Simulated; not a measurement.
# Structure of PbF₄

PbF₄ (space group I4/mmm, No. 139), with a = 4.247 Å and c = 7.605 Å. The picture shows the structure after relaxing cell and atoms with LDA.

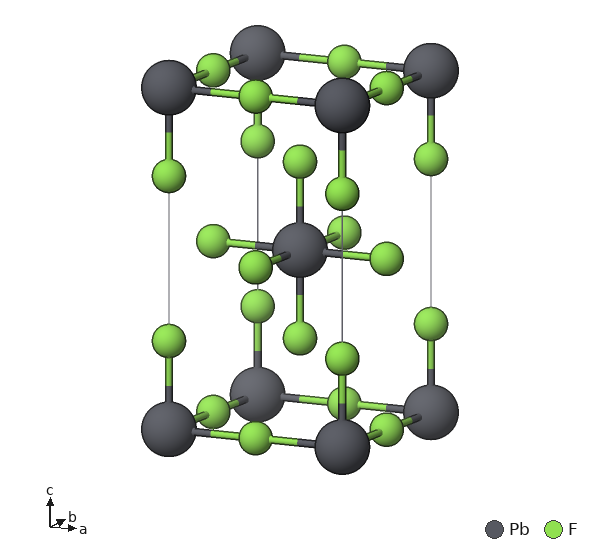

The picture shows more atoms than one cell owns: a corner is shared by eight cells, an edge by four and a face by two. That gives:

```
element        place  drawn  share of each  atoms
     Pb  at a corner      8            1/8      1
     Pb       inside      1              1      1
      F   on an edge     16            1/4      4
      F    on a face      4            1/2      2
      F       inside      2              1      2
```

So the cell holds 2 Pb and 8 F, which is two formula units of PbF₄.

Its volume is 137.19 Å³ and the atoms in it weigh 566.39 u, so the density is 566.39 × 1.6605 / 137.19 = 6.86 g/cm³.

Whether PbF₄ takes this structure at room conditions isn't tested here.

Run time: 55 s on 1 thread of Arm Neoverse V2, shared host (cell relaxation, LDA, PbF4, 5 atoms, k-mesh 9×9×9, cutoff 420 eV).
